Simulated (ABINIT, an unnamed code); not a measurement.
# CaC2 (C2/m): bands and cutoff in G0W0 with ABINIT

What does each rung of G0W0 on CaC2 (C2/m) cost, and what does it buy?

Calculated with ABINIT 10.8.3; LDA and many-body steps on it, plane waves.

### Step 1. Set-up

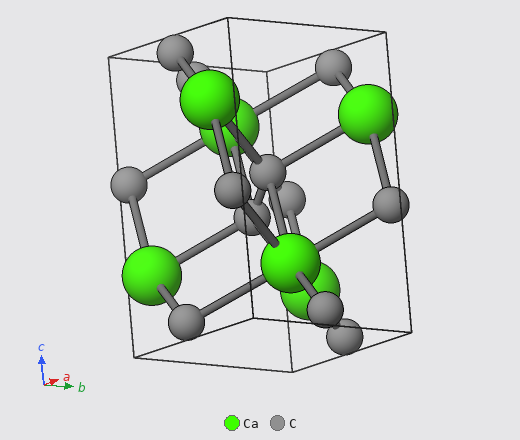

The cell as given, from a free direction (calcium green, carbon grey). This picture shows the conventional cell, with its axes. Some periodic images of atoms are drawn too.

The cell and positions are those that the Materials Project relaxed with its own functionals (PBE, PBE+U or r2SCAN), kept fixed.

### Step 2. Empty states on the mesh, 4×4×2 mesh, 338 bands

This step: ABINIT 10.8.3; DFT, LDA, plane waves, norm-conserving pseudopotentials.

The sums over transitions need many empty states on a uniform mesh; this step solves for them.

Contents of run.abi:

```
acell 3*1.0 Angstrom
rprim 
  3.578898933300 -1.915293625000 -0.000000000000
  3.578898933300 1.915293625000 0.000000000000
  -2.164249283300 0.000000000000 7.092929654600
ntypat 2
znucl 20 6
natom 6
typat 1 1 2 2 2 2
xred 
  0.797409330000 0.797409330000 0.753510350000
  0.202590670000 0.202590670000 0.246489650000
  0.079222430000 0.079222430000 0.564307530000
  0.920777570000 0.920777570000 0.435692470000
  0.451857890000 0.451857890000 0.058250210000
  0.548142110000 0.548142110000 0.941749790000
pp_dirpath "pseudos"
pseudos "Ca.upf, C.upf"
ecut 37
ngkpt 4 4 2
nshiftk 1
shiftk 0 0 0
kptopt 1
chksymbreak 0
iscf -2
irdden 1
istwfk *1
nband 338
nbdbuf 30
tolwfr 1e-09
nstep 60
prtvol 0
indata_prefix "in"
outdata_prefix "out"
tmpdata_prefix "tmp"
```

On the command line:

```bash
> OMP_NUM_THREADS=1 mpirun -n 4 abinit run.abi > log
```

Numbers of over 12 decimals in the logs are rounded to 6 here.

What it wrote:

```text
.Version 10.8.3 of ABINIT. v10.8.2 released Aug 2026.

 Symmetries : space group C2/m (# 12); Bravais mC (1-face-center monocl.)
[... echo of the input left out ...]
== DATASET  1 ==================================================================
-   mpi_nproc: 4, omp_nthreads: 1 (-1 if OMP is not activated)

--- !DatasetInfo
iteration_state: {dtset: 1, }
dimensions: {natom: 6, nkpt: 14, mband: 338, nsppol: 1, nspinor: 1, nspden: 1, mpw: 7080, }
cutoff_energies: {ecut:  37.0, pawecutdg:  -1.0, }
[...]
4.24384    4.24415    4.25900    4.26338    4.27006    4.28185    4.29156    4.30610
   4.33574    4.34826    4.35177    4.37484    4.37993    4.42079    4.44674    4.47266
   4.47959    4.48118
 prteigrs : prtvol=0 or 1, do not print more k-points.

== END DATASET(S) ==============================================================
================================================================================

 -outvars: echo values of variables after computation  --------
            nband         338
             nkpt          14
          spgroup          12
 [... the other variables as echoed above ...]

 Calculation completed.
```

Run time: 9.5 min. Hardware: 4 MPI ranks of Arm Neoverse V1, shared host; peak memory 0.91 GiB.

Numbers from this step:

```
gap                                                           : 2.180 eV
k of the valence top                                          : 0.5, 0.5, 0.5
k of the conduction bottom                                    : 0.5, 0, 0.5
least direct gap                                              : 2.620 eV
k points computed                                             : 14
lowest point of the top converged band, above the valence top : 109.7843 eV
```

On this mesh the gap is 2.180 eV.

The density comes from a self-consistent run that is not shown.

### Step 3. Screening, 4×4×2 mesh, 54 bands, screening to 76.2 eV

The RPA dielectric matrix is built and inverted for each q.

This step: RPA screening on LDA, plane waves, norm-conserving pseudopotentials.

run.abi: that of step 2 with these lines changed.

```diff
@@ -24,10 +24,11 @@
 chksymbreak 0
-iscf -2
-irdden 1
 istwfk *1
-nband 338
-nbdbuf 30
-tolwfr 1e-09
-nstep 60
-prtvol 0
+occopt 1
+irdwfk 1
+optdriver 3
+nband 54
+ecuteps 2.8
+inclvkb 2
+awtr 1
+symchi 1
 indata_prefix "in"
```

What it wrote:

```text
.Version 10.8.3 of ABINIT. v10.8.2 released Aug 2026.

 Symmetries : space group C2/m (# 12); Bravais mC (1-face-center monocl.)
[... echo of the input left out ...]
== DATASET  1 ==================================================================
-   mpi_nproc: 4, omp_nthreads: 1 (-1 if OMP is not activated)

--- !DatasetInfo
iteration_state: {dtset: 1, }
dimensions: {natom: 6, nkpt: 14, mband: 54, nsppol: 1, nspinor: 1, nspden: 1, mpw: 7080, }
cutoff_energies: {ecut:  37.0, pawecutdg:  -1.0, }
electrons: {nelect:   3.60000000E+01, charge:   0.00000000E+00, occopt:   1.00000000E+00, tsmear:   1.00000000E-02, }

 SCREENING: Calculation of the susceptibility and dielectric matrices

 Based on a program developped by R.W. Godby, V. Olevano, G. Onida, and L. Reining.
 Incorporated in ABINIT by V. Olevano, G.-M. Rignanese, and M. Torrent.
.Using double precision arithmetic ; gwpc =  8

[... cell and pseudopotentials left out ...]
--------------------------------------------------------------------------------

 ==== K-mesh for the wavefunctions ====
 Number of points in the irreducible wedge :    14
[... list of points left out ...]
 Together with  4 symmetry operations and time-reversal symmetry
 yields    32 points in the full Brillouin Zone.

 ==== Q-mesh for the screening function ====
 Number of points in the irreducible wedge :    14
[... list of points left out ...]
 Together with  4 symmetry operations and time-reversal symmetry
 yields    32 points in the full Brillouin Zone.

 setmesh: FFT mesh size selected  =    25x   25x   48
          total number of points  =        30000

 vcoul_init : cutoff-mode = AUXILIARY_FUNCTION
 q-points for optical limit:   1
     1)      0.000010    0.000020    0.000030

- screening: taking advantage of time-reversal symmetry
- Maximum band index for partially occupied states nbvw = 18
- Remaining bands to be divided among processors   nbcw = 36
- Number of bands treated by each node ~9

 Number of electrons calculated from density =   36.0000; Expected =   36.0000
 average of density, n =  0.054861
 r_s =    1.6326
 omega_plasma =   22.5938 [eV]

 calculating chi0 at frequencies [eV] :
  1    0.000000E+00    0.000000E+00
  2    0.000000E+00    2.259375E+01

--------------------------------------------------------------------------------
  q-point number  1        q = ( 0.000000, 0.000000, 0.000000) [r.l.u.]
--------------------------------------------------------------------------------
[... chi0 elements left out ...]
 For q-point:  0.000010 0.000020 0.000030
  dielectric constant =   3.8896
  dielectric constant without local fields =   4.7499

  Average fulfillment of the sum rule on Im[epsilon] for q-point    1 :     44.58  [%]
[... wings left out ...]
  q-point number  2        q = ( 0.250000, 0.000000, 0.000000) [r.l.u.]
--------------------------------------------------------------------------------
[... chi0 elements left out ...]
  Average fulfillment of the sum rule on Im[epsilon] for q-point    2 :     53.50  [%]

 [... 12 further q-points ...]
```

Elapsed: 32 s, on 4 MPI ranks; peak memory 1.3 GiB.

Numbers from this step:

| Property | Result |
| --- | --- |
| ε∞ with local fields, on this mesh, along the program's q direction | 3.890 |
| the same without local fields | 4.750 |
| plasma frequency | 22.59 eV |
| plane waves in the screening matrix | 145 |

Local fields lower ε∞ by 18 %. On a Γ-centred mesh this coarse the value itself is usually too large, while a short band sum pulls it down.

### Step 4. 54 bands, 76.2 eV

The self-energy is evaluated for the states that the input lists, and the levels follow from it, in one-shot runs by the linearised quasiparticle equation.

This step: G0W0 on LDA, plane waves, norm-conserving pseudopotentials.

run.abi: that of step 3 with these lines changed.

```diff
@@ -27,8 +27,19 @@
 irdwfk 1
-optdriver 3
+optdriver 4
 nband 54
+gwcalctyp 0
+ecutsigx 37
+symsigma 1
+nkptgw 3
+kptgw 
+  0.5000000000 0.5000000000 0.5000000000
+  0.5000000000 0.0000000000 0.5000000000
+  0.0000000000 0.0000000000 0.0000000000
+bdgw 
+  17 20
+  17 20
+  17 20
 ecuteps 2.8
-inclvkb 2
-awtr 1
-symchi 1
+irdscr 1
+ppmodel 1
 indata_prefix "in"
```

What it wrote:

```text
.Version 10.8.3 of ABINIT. v10.8.2 released Aug 2026.

 Symmetries : space group C2/m (# 12); Bravais mC (1-face-center monocl.)
[... echo of the input left out ...]
== DATASET  1 ==================================================================
-   mpi_nproc: 4, omp_nthreads: 1 (-1 if OMP is not activated)

--- !DatasetInfo
iteration_state: {dtset: 1, }
dimensions: {natom: 6, nkpt: 14, mband: 54, nsppol: 1, nspinor: 1, nspden: 1, mpw: 7080, }
cutoff_energies: {ecut:  37.0, pawecutdg:  -1.0, }
electrons: {nelect:   3.60000000E+01, charge:   0.00000000E+00, occopt:   1.00000000E+00, tsmear:   1.00000000E-02, }

 SIGMA: Calculation of the GW corrections

 Based on a program developped by R.W. Godby, V. Olevano, G. Onida, and L. Reining.
 Incorporated in ABINIT by V. Olevano, G.-M. Rignanese, and M. Torrent.
.Using double precision arithmetic ; gwpc =  8

[... cell and pseudopotentials left out ...]
--------------------------------------------------------------------------------

 ==== K-mesh for the wavefunctions ====
 Number of points in the irreducible wedge :    14
[... list of points left out ...]
 Together with  4 symmetry operations and time-reversal symmetry
 yields    32 points in the full Brillouin Zone.

 ==== Q-mesh for screening function ====
 Number of points in the irreducible wedge :    14
[... list of points left out ...]
 Together with  4 symmetry operations and time-reversal symmetry
 yields    32 points in the full Brillouin Zone.

 vcoul_init : cutoff-mode = AUXILIARY_FUNCTION
 q-points for optical limit:   1
     1)      0.000010    0.000020    0.000030
 setmesh: FFT mesh size selected  =    45x   45x   75
          total number of points  =       151875

 Number of electrons calculated from density =   36.0000; Expected =   36.0000
 average of density, n =  0.054861
 r_s =    1.6326
 omega_plasma =   22.5938 [eV]

 === KS Band Gaps ===
  >>>> For spin  1
   Minimum direct gap =   2.6197 [eV], located at k-point      :   0.5000  0.0000  0.5000
   Fundamental gap    =   2.1803 [eV], Top of valence bands at :   0.5000  0.5000  0.5000
                                       Bottom of conduction at :   0.5000  0.0000  0.5000
 SIGMA fundamental parameters:
 PLASMON POLE MODEL  1
 number of plane-waves for SigmaX                 7077
 number of plane-waves for SigmaC and W            145
 number of plane-waves for wavefunctions          7077
 number of bands                                    54
 number of independent spin polarizations            1
 number of spinorial components                      1
 number of k-points in IBZ                          14
 number of q-points in IBZ                          14
 number of symmetry operations                       4
 number of k-points in BZ                           32
 number of q-points in BZ                           32
 number of frequencies for dSigma/dE                 9
 frequency step for dSigma/dE [eV]                0.25
 number of omega for Sigma on real axis              0
 max omega for Sigma on real axis  [eV]           0.00
 zcut for avoiding poles [eV]                     0.10

 EPSILON^-1 parameters (SCR file):
 dimension of the eps^-1 matrix on file            145
 dimension of the eps^-1 matrix used               145
 number of plane-waves for wavefunctions          7077
 number of bands                                    54
 number of q-points in IBZ                          14
 number of frequencies                               2
 number of real frequencies                          1
 number of imag frequencies                          1

 matrix elements of self-energy operator (all in [eV])

 Perturbative Calculation

--- !SelfEnergy_ee
iteration_state: {dtset: 1, }
kpoint     : [   0.500,    0.500,    0.500, ]
spin       : 1
KS_gap     :    4.447
QP_gap     :    6.814
Delta_QP_KS:    2.367
data: !SigmaeeData |
     Band     E0 <VxcDFT>   SigX SigC(E0)      Z dSigC/dE  Sig(E)    E-E0       E
       17   2.125 -14.384 -18.291   3.740   0.779  -0.284 -14.514  -0.130   1.995
       18   2.227 -14.478 -18.438   3.831   0.780  -0.282 -14.579  -0.100   2.127
       19   6.674 -11.734  -5.640  -3.360   0.829  -0.207  -9.468   2.266   8.941
       20   7.149 -11.508  -5.717  -3.279   0.828  -0.208  -9.429   2.079   9.228

--- !SelfEnergy_ee
iteration_state: {dtset: 1, }
kpoint     : [   0.500,    0.000,    0.500, ]
spin       : 1
KS_gap     :    2.620
QP_gap     :    4.610
Delta_QP_KS:    1.990
data: !SigmaeeData |
     Band     E0 <VxcDFT>   SigX SigC(E0)      Z dSigC/dE  Sig(E)    E-E0       E
       17   1.666 -13.992 -18.173   3.909   0.776  -0.289 -14.203  -0.211   1.455
       18   1.788 -14.117 -18.293   3.940   0.777  -0.287 -14.300  -0.183   1.605
[...]
--- !SelfEnergy_ee
iteration_state: {dtset: 1, }
kpoint     : [   0.000,    0.000,    0.000, ]
spin       : 1
KS_gap     :    3.342
QP_gap     :    5.609
Delta_QP_KS:    2.267
data: !SigmaeeData |
     Band     E0 <VxcDFT>   SigX SigC(E0)      Z dSigC/dE  Sig(E)    E-E0       E
[...]
18   1.958 -13.933 -16.654   2.495   0.788  -0.269 -14.111  -0.178   1.779
       19   5.300 -11.853  -6.579  -2.726   0.820  -0.220  -9.764   2.089   7.388
       20   6.204 -12.931  -7.276  -2.779   0.816  -0.226 -10.585   2.345   8.549

== END DATASET(S) ==============================================================
================================================================================

 -outvars: echo values of variables after computation  --------
           etotal      0.0000000000E+00
            nband          54
             nkpt          14
          spgroup          12
 [... the other variables as echoed above ...]

 Calculation completed.
```

Run time: 8.3 s. Hardware: 4 MPI ranks; peak memory 1.1 GiB.

Numbers from this step:

* G0W0 gap on the points computed: 4.087 eV
* starting gap on the mesh: 2.180 eV
* k of the valence top: 0.5, 0.5, 0.5
* k of the conduction bottom: 0.5, 0, 0.5
* Z at the valence top: 0.78
* Z at the conduction bottom: 0.825
* least direct G0W0 gap on the computed points: 4.609 eV

The gap on the mesh goes from 2.18 eV to 4.09 eV, a correction of +1.91 eV.

### Step 5. Screening, 4×4×2 mesh, 136 bands, screening to 141.5 eV

This step: RPA screening on LDA, plane waves, norm-conserving pseudopotentials.

run.abi: that of step 4 with these lines changed.

```diff
@@ -27,19 +27,8 @@
 irdwfk 1
-optdriver 4
-nband 54
-gwcalctyp 0
-ecutsigx 37
-symsigma 1
-nkptgw 3
-kptgw 
-  0.5000000000 0.5000000000 0.5000000000
-  0.5000000000 0.0000000000 0.5000000000
-  0.0000000000 0.0000000000 0.0000000000
-bdgw 
-  17 20
-  17 20
-  17 20
-ecuteps 2.8
-irdscr 1
-ppmodel 1
+optdriver 3
+nband 136
+ecuteps 5.2
+inclvkb 2
+awtr 1
+symchi 1
 indata_prefix "in"
```

What it wrote:

```text
.Version 10.8.3 of ABINIT. v10.8.2 released Aug 2026.

 Symmetries : space group C2/m (# 12); Bravais mC (1-face-center monocl.)
[... echo of the input left out ...]
== DATASET  1 ==================================================================
-   mpi_nproc: 4, omp_nthreads: 1 (-1 if OMP is not activated)

--- !DatasetInfo
iteration_state: {dtset: 1, }
dimensions: {natom: 6, nkpt: 14, mband: 136, nsppol: 1, nspinor: 1, nspden: 1, mpw: 7080, }
cutoff_energies: {ecut:  37.0, pawecutdg:  -1.0, }
electrons: {nelect:   3.60000000E+01, charge:   0.00000000E+00, occopt:   1.00000000E+00, tsmear:   1.00000000E-02, }

 SCREENING: Calculation of the susceptibility and dielectric matrices

 Based on a program developped by R.W. Godby, V. Olevano, G. Onida, and L. Reining.
 Incorporated in ABINIT by V. Olevano, G.-M. Rignanese, and M. Torrent.
.Using double precision arithmetic ; gwpc =  8

[... cell and pseudopotentials left out ...]
--------------------------------------------------------------------------------

 ==== K-mesh for the wavefunctions ====
 Number of points in the irreducible wedge :    14
[... list of points left out ...]
 Together with  4 symmetry operations and time-reversal symmetry
 yields    32 points in the full Brillouin Zone.

 ==== Q-mesh for the screening function ====
 Number of points in the irreducible wedge :    14
[... list of points left out ...]
 Together with  4 symmetry operations and time-reversal symmetry
 yields    32 points in the full Brillouin Zone.

 setmesh: FFT mesh size selected  =    27x   27x   54
          total number of points  =        39366

 vcoul_init : cutoff-mode = AUXILIARY_FUNCTION
 q-points for optical limit:   1
     1)      0.000010    0.000020    0.000030

- screening: taking advantage of time-reversal symmetry
- Maximum band index for partially occupied states nbvw = 18
- Remaining bands to be divided among processors   nbcw = 118
- Number of bands treated by each node ~29

 Number of electrons calculated from density =   36.0000; Expected =   36.0000
 average of density, n =  0.054861
 r_s =    1.6326
 omega_plasma =   22.5938 [eV]

 calculating chi0 at frequencies [eV] :
  1    0.000000E+00    0.000000E+00
  2    0.000000E+00    2.259375E+01

--------------------------------------------------------------------------------
  q-point number  1        q = ( 0.000000, 0.000000, 0.000000) [r.l.u.]
--------------------------------------------------------------------------------
[... chi0 elements left out ...]
 For q-point:  0.000010 0.000020 0.000030
  dielectric constant =   3.8873
  dielectric constant without local fields =   4.7886

  Average fulfillment of the sum rule on Im[epsilon] for q-point    1 :     68.14  [%]
[... wings left out ...]
  q-point number  2        q = ( 0.250000, 0.000000, 0.000000) [r.l.u.]
--------------------------------------------------------------------------------
[... chi0 elements left out ...]
  Average fulfillment of the sum rule on Im[epsilon] for q-point    2 :     72.92  [%]

 [... 12 further q-points ...]
```

The job ended after 2.7 min (4 MPI ranks; peak memory 2.4 GiB).

Numbers from this step:

* ε∞ with local fields, on this mesh, along the program's q direction: 3.887
* the same without local fields: 4.789
* plasma frequency: 22.59 eV
* plane waves in the screening matrix: 361

(Part 1 of 2 ends here.)

[Paths, hosts, dates, memory and timing lines, banners, echoed tables and standing remarks are left out of the program output.]

[Logs are printed without paths, hosts, clocks, repeated set-up lines and the standing remarks that a program may print on its own settings, such as how far it seeks lower states.]

[Runs of the session that timed out or met a known fault of the program may be left out.]

[Hosts, paths, dates, database ids (printed as entryN), source tags and the programs' standing remarks are cut or masked in the printed files.]

[G0W0 gaps are taken among the corrected bands and points alone; a level outside them can change the order at an edge.]

[Where the unnamed code stands beside ABINIT at settings called matched, ABINIT's density can come from a denser mesh and the files from another edition; pairs whose starting gaps differed by over 0.03 eV were left out, so agreement reads better than it is.]
